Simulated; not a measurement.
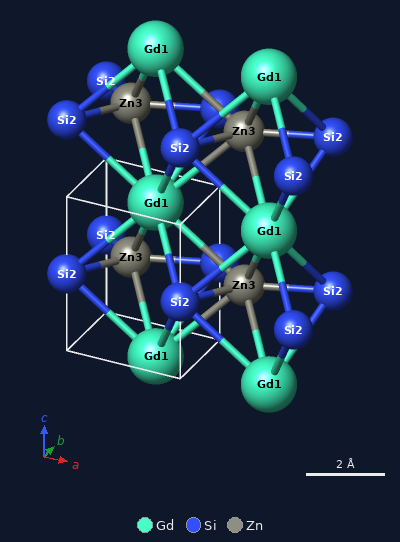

Fig. 1: The input geometry (ball-and-stick view of the cell of the calculation, repeated 2 × 1 × 2, seen slightly off an axis; atoms are numbered from 1 in the order of the input). An atom can appear more than once, as a periodic image. Near neighbours in the periodic cell (some may lie outside the picture): Gd has 6 Si at 3.14 Å and 6 Zn at 3.14 Å; Si has 6 Gd at 3.14 Å and 3 Zn at 2.37 Å; Zn has 6 Gd at 3.14 Å and 3 Si at 2.37 Å.

Run report: GdZnSi, single-point calculation

GdZnSi (P-6m2, 3 atoms in the cell), computed with DFT PBEsol+U, scalar-relativistic, plane waves, PAW, Ueff = 6 eV on Gd f, spin-polarised.

The structure derives from a Materials Project entry. It belongs to a series of runs on one base structure; here: coarse mesh, to find the state of the open shells. Figures and captions count atoms from 1; the log counts them from 0 in places.

## Input file
```yaml
crystal:
  lattice:
    - [4.1086139333, 0.0, 0.0]
    - [-2.0543069667, 3.5581640407, 0.0]
    - [0.0, 0.0, 4.1127776717]
  atoms:
    - { symbol: Gd, position: [0.6666666667, 0.3333333333, 0.0], spin: 7.0 }
    - { symbol: Si, position: [0.0, 0.0, 0.5] }
    - { symbol: Zn, position: [0.3333333333, 0.6666666667, 0.5] }
basis:
  ecutwfc: 420
  ecutrho_ratio: 4
kpoints:
  mp_grid: { grid: [4, 4, 4] }
hamiltonian:
  xc: pbesol
  hubbard: { sites: [{ species: Gd, l: f, u_eff: 6.0 }] }
scf:
  occupations: { method: gaussian, width: 0.05 }
output:
  forces: true
  stress: true
  eigenvalues: true
  populations: true
  hubbard: { sites: [{ species: Gd, l: f }] }
magnetization:
  spin_polarized: true
```

Launched with:
```bash
dft run input.yaml --threads 4 --pin off --max-ram 9216MiB --backend cpu --events-out ev --progress --plain --runs-dir out
```

## Output
```
Gd: projections on atomic orbitals take those of the free atom [Kr 4d10] 4f7 5s2 5p6 5d1 6s2, of charge +0.00 (hamiltonian.pseudopotentials.projection_atoms); the dataset's partial waves leave at most 2.5e-4 of an orbital's norm unspanned inside its sphere
Si: projections on atomic orbitals take those of the free atom [Ne] 3s2 3p2, of charge +0.00 (hamiltonian.pseudopotentials.projection_atoms); the dataset's partial waves leave at most 6.1e-8 of an orbital's norm unspanned inside its sphere
Zn: projections on atomic orbitals take those of the free atom [Ar] 3d10 4s2, of charge +0.00 (hamiltonian.pseudopotentials.projection_atoms); the dataset's partial waves leave at most 6.8e-7 of an orbital's norm unspanned inside its sphere
Engine: dft, aarch64-unknown-linux-gnu
Pseudopotentials: kind: paw
Pseudopotential: Gd, paw, valence charge 18, recommended cutoff 420 eV (normal), Gd.paw
Pseudopotential: Si, paw, valence charge 4, recommended cutoff 420 eV (normal), Si.paw
Pseudopotential: Zn, paw, valence charge 12, recommended cutoff 420 eV (normal), Zn.paw
Functional definition: PBEsol
  exchange = pbesol_x
  correlation = pbesol_c
Crystal: 3 atoms, lattice volume = 60.125 Å³
Basis set: ecut = 420 eV, 1177 PW (Γ), exchange–correlation on 60×60×60 points (8 copies of the dense FFT grid, shifted against one another)
Bands: 25, of which v1, the nominal top of the filled ones, is band 17 counted from 1 (16 counted from 0)
Symmetry: 12 space group operations
Space group: P-6m2 (ITA 187), of the structure as read, at distance tolerance 3.9e-5 Å
Magnetic group: BNS 187.209 (UNI 1439), of the structure as read, at distance tolerance 3.9e-5 Å
k-points: 12 of 64 (time reversal used)
Non-local potential: Gd, projectors of the file, l = 0: 3, l = 1: 2, l = 2: 2, l = 3: 3
Non-local potential: Si, projectors of the file, l = 0: 2, l = 1: 2, l = 2: 2
Non-local potential: Zn, projectors of the file, l = 0: 2, l = 1: 2, l = 2: 3, l = 3: 1
PAW form: soft (Blöchl's): semilocal exchange-correlation on the pseudo side does not see the compensation charge
PAW frozen core: Gd, regenerated for the run's functional, and the local potential with it (the file was generated under x = pbe(κ = 0.804, μ = 0.2195149727645171), c = pbe(β = 0.06672455060314922))
PAW frozen core: Si, regenerated for the run's functional, and the local potential with it (the file was generated under x = pbe(κ = 0.804, μ = 0.2195149727645171), c = pbe(β = 0.06672455060314922))
PAW frozen core: Zn, regenerated for the run's functional, and the local potential with it (the file was generated under x = pbe(κ = 0.804, μ = 0.2195149727645171), c = pbe(β = 0.06672455060314922))
PAW one-centre angular grid: Gd, 590 points (default); XC on 64 Gauss nodes
PAW one-centre angular grid: Si, 110 points (default); XC on 64 Gauss nodes
PAW one-centre angular grid: Zn, 590 points (default); XC on 64 Gauss nodes
Initial density: superposition of atomic densities (chi_scale 0.1, normalization cell, long waves kept (reshape's long-wave potential 0.00 eV rms))
Starting moments: Σ|m| = 7 μB on 1 of 3 sites
Initial wavefunctions: pseudopotential atomic-orbital guess
Functional: x = pbesol(κ = 0.804, μ = 0.12345679012345678), c = pbesol(β = 0.046)
SCF iter   1: F=—  HF=-13132.601209 eV  |F-HF|=—  |Δ(HF+E_count)|=         —  Δρ=7.27e-2 (↑5.98e-2 ↓7.27e-2)  dr2=7.19e0  dr2_m=3.27e-1  M=7.336 μB ∫|m|=7.389 μB  β_m=0.30  ethr=3.10e-3  ⟨swp⟩=5.8  Hψ=2781  notcnv=0
Mixer restart at iter 1: flushing history
preconditioner: auto → Resta (q_TF=auto, 2.481 Å⁻¹)  ε∞=7.5  [insulator: Δε(μ)=0.093 eV  Ē_g=10.593 eV  σ=0.050 eV  W_gap=0.62  n_scr=20 (ndim 8)  ℏωp=27.1 eV  f_vac=0.000  D(μ)=3.13/eV (n_scr^D=28)  ε∞_Penn≈7.5]
spin=Collinear: Resta preconditioning applied to the charge; magnetization (m = ρ↑ − ρ↓) channel mixes plain (no charge-response kernel on spin).
SCF iter   2: F=—  HF=-13131.772641 eV  |F-HF|=—  |Δ(HF+E_count)|=   8.29e-1  Δρ=3.39e-2 (↑1.40e-2 ↓3.39e-2)  dr2=6.74e-1  dr2_m=2.21e-1  M=7.421 μB ∫|m|=7.479 μB  β_m=0.34  ethr=3.10e-3  ⟨swp⟩=3.0  Hψ=1408  notcnv=0  defer=23
preconditioner: auto → Kerker (q_TF=auto, 2.481 Å⁻¹)  [metal: Δε(μ)=0.020 eV  Ē_g=11.458 eV  σ=0.050 eV  W_gap=0.23  n_scr=20 (ndim 8)  ℏωp=27.1 eV  f_vac=0.000  D(μ)=2.71/eV (n_scr^D=20)]
spin=Collinear: Kerker preconditioning applied to the charge; magnetization (m = ρ↑ − ρ↓) channel mixes plain (no charge-response kernel on spin).
SCF iter   3: F=—  HF=-13131.974011 eV  |F-HF|=—  |Δ(HF+E_count)|=   2.01e-1  Δρ=2.54e-2 (↑1.22e-2 ↓2.54e-2)  dr2=4.59e-1  dr2_m=1.22e-1  M=7.470 μB ∫|m|=7.530 μB  β_m=0.51  ethr=1.98e-3  ⟨swp⟩=2.1  Hψ=1169  notcnv=0  defer=25
SCF iter   4: F=—  HF=-13132.193341 eV  |F-HF|=—  |Δ(HF+E_count)|=   2.19e-1  Δρ=4.72e-3 (↑3.90e-3 ↓4.72e-3)  dr2=2.66e-2  dr2_m=5.61e-4  M=7.501 μB ∫|m|=7.588 μB  β_m=0.60  ethr=1.35e-3  ⟨swp⟩=2.3  Hψ=1075  notcnv=0  defer=25
SCF iter   5: F=—  HF=-13132.193197 eV  |F-HF|=—  |Δ(HF+E_count)|=   1.44e-4  Δρ=2.30e-3 (↑2.18e-3 ↓2.30e-3)  dr2=6.73e-3  dr2_m=7.16e-5  M=7.504 μB ∫|m|=7.596 μB  β_m=0.80  ethr=7.81e-5  ⟨swp⟩=2.4  Hψ=1285  notcnv=0  defer=27
SCF iter   6: F=—  HF=-13132.192892 eV  |F-HF|=—  |Δ(HF+E_count)|=   3.05e-4  Δρ=3.56e-4 (↑3.05e-4 ↓3.56e-4)  dr2=2.31e-4  dr2_m=1.65e-5  M=7.506 μB ∫|m|=7.602 μB  β_m=0.90  ethr=1.98e-5  ⟨swp⟩=2.2  Hψ=1130  notcnv=0  defer=27
SCF iter   7: F=—  HF=-13132.192894 eV  |F-HF|=—  |Δ(HF+E_count)|=   1.54e-6  Δρ=2.41e-4 (↑1.99e-4 ↓2.41e-4)  dr2=8.57e-5  dr2_m=8.54e-7  M=7.507 μB ∫|m|=7.606 μB  β_m=0.77  ethr=6.78e-7  ⟨swp⟩=2.0  Hψ=1120  notcnv=0  defer=27
SCF iter   8: F=—  HF=-13132.192872 eV  |F-HF|=—  |Δ(HF+E_count)|=   2.14e-5  Δρ=1.23e-4 (↑9.59e-5 ↓1.23e-4)  dr2=2.01e-5  dr2_m=1.10e-6  M=7.507 μB ∫|m|=7.605 μB  β_m=0.89  ethr=2.52e-7  ⟨swp⟩=2.0  Hψ=1071  notcnv=0  defer=27
SCF iter   9: F=—  HF=-13132.192873 eV  |F-HF|=—  |Δ(HF+E_count)|=   2.51e-7  Δρ=3.30e-5 (↑3.06e-5 ↓3.30e-5)  dr2=2.17e-6  dr2_m=1.18e-8  M=7.507 μB ∫|m|=7.605 μB  β_m=0.94  ethr=5.92e-8  ⟨swp⟩=2.5  Hψ=980  notcnv=0  defer=27
SCF iter  10: F=—  HF=-13132.192872 eV  |F-HF|=—  |Δ(HF+E_count)|=   5.44e-7  Δρ=4.23e-6 (↑3.78e-6 ↓4.23e-6)  dr2=5.28e-8  dr2_m=4.40e-10  M=7.507 μB ∫|m|=7.605 μB  β_m=0.97  ethr=6.38e-9  ⟨swp⟩=2.0  Hψ=818  notcnv=0  defer=27
SCF iter  11: F=-13132.192872 eV  HF=-13132.192872 eV  |F-HF|=1.47e-9  |Δ(HF+E_count)|=   8.08e-9  Δρ=7.03e-7 (↑5.78e-7 ↓7.03e-7)  dr2=1.15e-9  dr2_m=1.72e-11  M=7.507 μB ∫|m|=7.605 μB  ethr=1.55e-10  ⟨swp⟩=7.5  Hψ=2701  notcnv=0
SCF 1 converged in 11 iterations: F = -13132.192872 eV  dr2 = 1.15e-9
  greatest PAW one-centre occupation: 0.998 electrons in one spin orbital (limit 2), on the Gd atom at site 0 (counted from 0), in its partial waves of l = 0
```

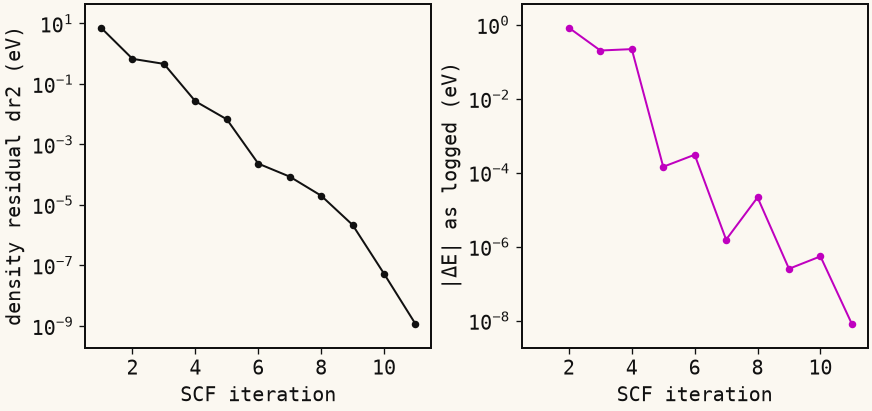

Fig. 2: Convergence of the self-consistent field: density residual dr2 and size of the energy change against the SCF iteration. The residual falls at every step.

```
SCF converged after 11 iterations
Magnetization: 7.5072 μB (20.7536 up, 13.2464 down)
Absolute magnetization: 7.6072 μB (∫|ρ↑−ρ↓|, with the PAW one-centre terms)
Spin contamination: 0.0145 ħ² per cell (⟨S²⟩ above its minimum at these occupations)
Per-site moments (μB) at R_I (Å): [(7.205897254551323, 1.2949897219520987), (-0.03239161964260886, 0.9784951111760691), (0.011355450254414774, 0.9784951111760691)]
Free energy (F): -13132.192872 eV
Harris-Foulkes:  -13132.192872 eV  (|F-HF|=1.47e-9)
Internal energy: -13132.190026 eV  (E = F + TS)
E sigma→0 (E₀):  -13132.191449 eV
Entropy (-TS):   -0.002846 eV (-0.949 meV/atom)
Fermi energy:    11.500601 eV
--- Per-component energies (eV) ---
  E_band       = 16.283781
  E_kinetic    = 577.985828
  E_local      = -3829.076113  (includes V_loc(G=0)·N_el)
  E_nonlocal   = 921.030140
  E_hartree    = 1606.686957
  E_xc         = -425.661248
  E_vxc        = -356.427773  (∫ρ·V_xc dr)
  E_hubbard    = 0.056857  (on-site DFT+U / exact-exchange correction)
  E_vhub       = -20.921858  (the Hubbard potential's part of the band-sum identity)
  E_paw        = -8627.606201  (= ΣΔE_a)
  E_vpaw       = -489.681056  (= ΣTr[D̂ρ^β])
  E_aug_tail   = -0.000367  (compensation charges beyond the density's cutoff)
  E_ewald      = -3357.095964
  E_core_change = 1.490086  (= ΣΔE_core)
  E_smearing   = -0.002846  (= −TS)
  E_closure    = 0.000000  (closes the sum)
  Σ components = -13132.192872   (vs F -13132.192872, Δ=0.00e0)
--- Forces (eV/Å), atoms counted from 1 ---
  atom   1  Gd    -0.00000000    -0.00000000     0.00000000
  atom   2  Si     0.00000000    -0.00000000     0.00000000
  atom   3  Zn     0.00000000     0.00000000    -0.00000000
  max |Σ_I F_I| component: 1.02e-16 eV/Å
--- Stress (GPa, compression-positive) ---
       -2.499462      -0.000000       0.000000
       -0.000000      -2.499462       0.000000
        0.000000       0.000000      -2.692922
  P = ⅓ Tr σ = -2.5639 GPa (-25.639 kbar)
--- Band table (eV; the first three rows and the last of 24) ---
  k-point 0 ↑: bands = ["-33.5835", "-10.9685", "-10.8631", "-10.8631", "1.5308", "3.6014", "3.6014", "3.6278", "3.6278", "3.6378", "3.6578", "3.7188", "4.0247", "4.0247", "4.2710", "4.3180", "4.3180", "10.5300", "10.5300", "10.8797", "11.2091", "13.3534", "14.4146", "14.4146", "15.3439"]
  k-point 1 ↑: bands = ["-33.5816", "-11.0411", "-10.8571", "-10.8571", "1.9837", "3.6179", "3.6179", "3.6339", "3.6548", "3.6569", "3.6569", "3.7189", "3.9807", "3.9807", "4.2882", "4.2882", "4.3910", "8.4540", "11.0568", "11.0568", "12.7894", "12.7894", "12.9302", "13.9982", "14.8640"]
  k-point 2 ↑: bands = ["-33.5796", "-11.1121", "-10.8511", "-10.8511", "2.5231", "3.6246", "3.6418", "3.6418", "3.6546", "3.6824", "3.6824", "3.7191", "3.9430", "3.9430", "4.2486", "4.2486", "4.6889", "6.8401", "11.9274", "11.9274", "12.5189", "12.5189", "12.8875", "12.8875", "14.6769"]
  k-point 11 ↓: bands = ["-30.4203", "-8.7692", "-8.6522", "-8.5724", "3.1583", "4.0858", "4.2019", "4.2082", "4.2603", "4.9870", "6.8356", "9.2562", "9.6631", "11.2033", "14.5655", "14.7759", "14.8068", "14.9158", "14.9183", "14.9412", "14.9926", "15.5929", "16.0437", "16.4409", "16.9935"]
Occupation matrices written to [file]
--- Löwdin populations: 3 sites ---
  site symbol       q [e]    m [muB]
     0     Gd     18.0444     7.5641
     1     Si      4.9487    -0.0922
     2     Zn     10.6848     0.0007
  spilling = 0.009475 (of n_electrons = 34.000000)
--- Occupation matrices: 1 shell (run DFT+U table (all-electron-ortho-atomic); ε = 1.05e-4) ---
  Gd0 f_4F: site group D3h (-6m2)
  Gd0 f_4F up     Tr n = 6.9964  λ = 0.999 0.999 1.000 1.000 1.000 1.000 1.000  [2× z(x2-y2) 0.50 E''(1.00) | 5× z3 0.20 E'(0.40)]
  Gd0 f_4F dn     Tr n = 0.0154  λ = 0.001 0.001 0.002 0.002 0.003 0.003 0.003  [y(3x2-y2) 1.00 A1'(1.00) | x(x2-3y2) 1.00 A2'(1.00) | 2× xz2 0.50 E'(1.00) | z3 1.00 A2''(1.00) | 2× z(x2-y2) 0.50 E''(1.00)]
  Tr n, λ and their labels are of the run-group-symmetrised matrices; stabiliser: 12 of 24 elements of G0×{1,Θ} (closed), max defect 5.4e-15 at τ = 2.2e-5
```

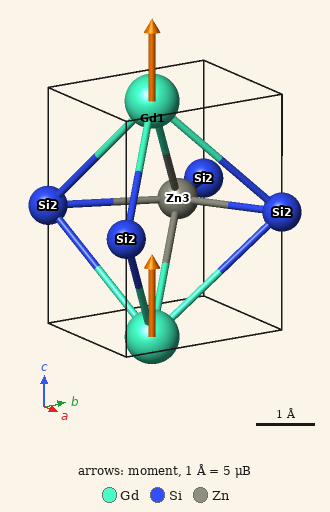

Fig. 3: Magnetic moments of the sites as orange arrows (ball-and-stick view of the cell of the calculation, seen slightly off an axis; atoms are numbered from 1 in the order of the input); small moments hardly show. The run is collinear, so the axis drawn is arbitrary. Site moments: Gd1 (7.21 μB). They are counted near the atoms and needn't add up to the moment of the cell.

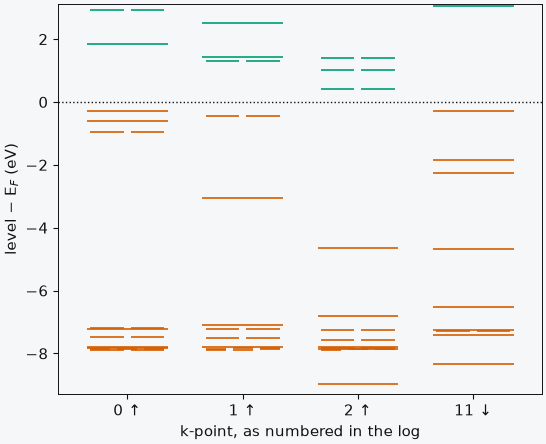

Fig. 4: Kohn–Sham levels near the Fermi level (dotted) at the few k-points that the log prints; levels within 0.02 eV of each other stand side by side. The system is metallic on the full mesh.

## Key numbers

| quantity | value |
| --- | --- |
| outcome | converged |
| space group (tolerance 0.01 Å) | P-6m2 (187) |
| electrons treated | 34 |
| free energy | −13132.1929 eV |
| Fermi energy | 11.501 eV |
| gap on the k-point mesh | none (metallic) |
| net moment of the cell | 7.51 μB |
| integrated absolute moment | 7.61 μB |
| pressure | −2.56 GPa |
| largest force (length of the vector) | under 0.001 eV/Å |
| hardware | 4 threads of Arm Neoverse V2, 24 GiB of memory available, shared host |
| wall time | 2.4 s (CPU time 7.9 s) |
| peak memory | 0.44 GiB |

## Remarks

DFT+U on an f shell has many self-consistent states, and spin–orbit coupling is left out here.
